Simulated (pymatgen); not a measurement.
# MnCo₂O₄ seen with X-rays and with neutrons

MnCo₂O₄ in the cubic space group Fd3̄m, a = 8.543 Å (computed by DFT). The two patterns below are simulations from the same structure, for Cu Kα₁ radiation (1.5406 Å) and neutrons of 2.0775 Å (without magnetic scattering). The axis Q = 4π sin θ/λ doesn’t depend on the wavelength, so lines of the same planes stand at the same place.

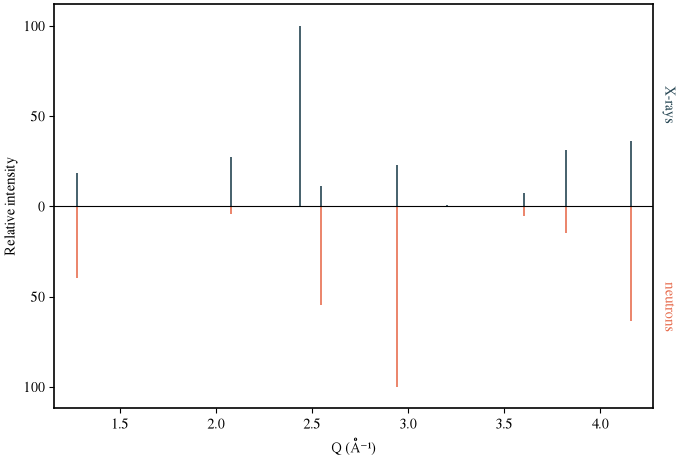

In the range that both cover, (311) (d = 2.576 Å) is the strongest line with X-rays and (400) (d = 2.136 Å) with neutrons. (400) goes from 23 % with X-rays to 100 % with neutrons. (311) goes from 100 % with X-rays to 1 % with neutrons. X-rays scatter from electrons, so Co with 27 of them outweighs O with 8, and the atoms' scattering falls off towards high Q. Neutrons scatter from nuclei, without such a fall-off, and with scattering lengths that have nothing to do with the number of electrons: 2.5 fm for Co, −3.7 fm for Mn and 5.8 fm for O. The negative sign of Mn means a phase opposite to that of the other nuclei. The X-ray pattern was computed with B factors of 1.6 to 1.7 Å², the neutron pattern with the atoms at rest. Both patterns are scaled to their strongest line in the range shown; lines under about 0.5 % are missing.

Wall times of the underlying runs (pymatgen, MnCo2O4), all on 1 thread of Arm Neoverse V1, shared host:

| run | wall time |
| --- | --- |
| X-ray powder pattern | 1.5 s |
| neutron powder pattern | 1.4 s |
